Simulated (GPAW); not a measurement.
Two runs on Na2S (Fm-3m).

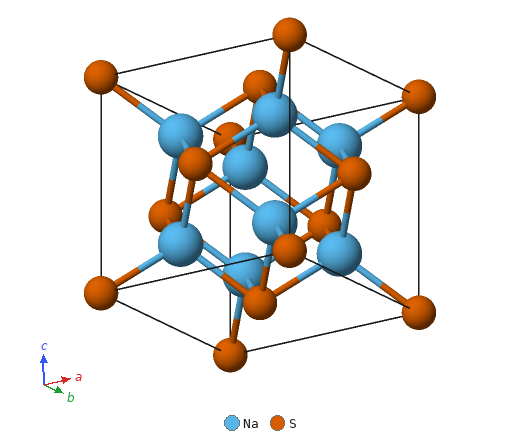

The structure (sodium blue, sulfur orange). Some periodic images of atoms are drawn too.

The database entry behind the starting cell differs from later determinations by our own check (about 0.15 % long), so it need not match the best structure at ambient conditions.

Symmetry: Fm-3m, No. 225, cubic system. Conventional cell: a = 6.547 Å, b = 6.547 Å, c = 6.547 Å, α = 90.00°, β = 90.00°, γ = 90.00°. Na has 4 S at 2.83 Å nearest. S has 8 Na at 2.83 Å nearest. Farther neighbours and most contacts between anions are not listed.

```
Na S
1.0
     0.00000    3.27350    3.27350
     3.27350    0.00000    3.27350
     3.27350    3.27350    0.00000
Na S
2 1
Direct
  0.25000 0.25000 0.25000
  0.75000 0.75000 0.75000
  0.00000 0.00000 0.00000
```

The cell and positions come from the Crystallography Open Database and are kept as given unless a step says otherwise.

The first (GPAW, G0W0 on PBE, PAW, 4×4×4 mesh, 149 bands, screening to 96 eV, Godby-Needs plasmon pole) moved the gap on the mesh from 2.49 eV to 4.07 eV.

**Question.** What gap does the second give (GPAW, one-shot HSE06 on PBE, PAW, 4×4×4 mesh, static)?

3.42 eV, that is −0.65 eV from the first. A hybrid holds a fixed share of exchange, and no screening is computed.

Wall times in the study that this comes from, which may hold more runs than are used here (GPAW, Na2S, 3 atoms, cutoff 450 eV), all on 4 MPI ranks of Arm Neoverse V2, shared host:

| run | level | k-mesh | bands | screening cutoff | frequencies | wall time |
| --- | --- | --- | --- | --- | --- | --- |
| SCF | PBE | 6×6×6 | – | – | – | 5 s |
| states at fixed density | PBE | 4×4×4 | 332 | – | – | 10 s |
| G0W0 | PBE | 4×4×4 | 149 | 96 eV | plasmon pole | 29 s |
| hybrid levels | HSE06 on PBE | 4×4×4 | – | – | – | 3.3 s |

Each time is that of one step. Some steps read the files of earlier runs, which need not all be listed here.

[Paths, hosts, dates, memory and timing lines, banners, echoed tables and standing remarks are left out of the program output.]

[Logs are printed without paths, hosts, clocks, repeated set-up lines and the standing remarks that a program may print on its own settings, such as how far it seeks lower states.]

[Runs of the session that timed out or met a known fault of the program may be left out.]

[Hosts, paths, dates, database ids (printed as entryN), source tags and the programs' standing remarks are cut or masked in the printed files.]
